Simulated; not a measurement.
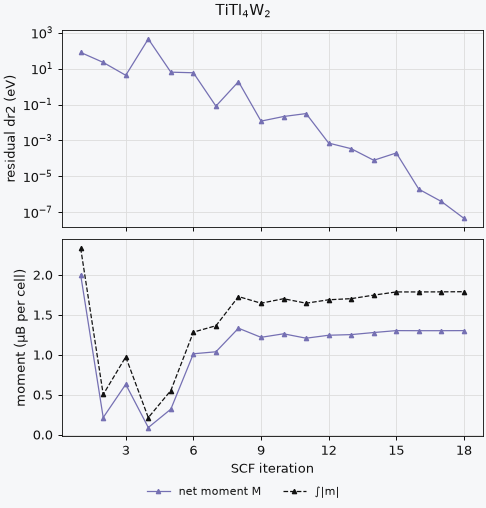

The plot shows the SCF iterations of a calculation: density residual dr2, magnetic moments. dr2 is the charge part; the magnetisation has a residual of its own.

- system: TiTl4W2 (I4/mmm, 7 atoms in the cell)
- method: DFT PBE, scalar-relativistic, plane waves, PAW; cutoff 420 eV, 6×6×6 k-mesh, Gaussian smearing of 0.2 eV, collinear spins

### How did this run end?

It did not finish: the time limit cut it off after 18 iterations. The residual first shoots up to about 400 at step 4. It is still falling at the last step (down to 5 × 10⁻⁸). The program keeps the magnetisation out of the quasi-Newton mixer until iteration 10 and then restarts the mixer with it.

### What is the residual at the start and at the end?

It starts near 80 and ends near 5 × 10⁻⁸ eV.

### How do the moments develop?

The net moment goes from 2.0 to 1.3 μB per cell, with excursions between 0.1 and 2.0 on the way, though in an unconverged run this needn't be final.

Cost: the PBE single point behind this (7 atoms in its input) was stopped at its time limit after 1.8 min of wall time on one thread of Arm Neoverse N1, with a peak memory of 0.66 GiB. The host was shared, so the time is rough. The program was a development build.
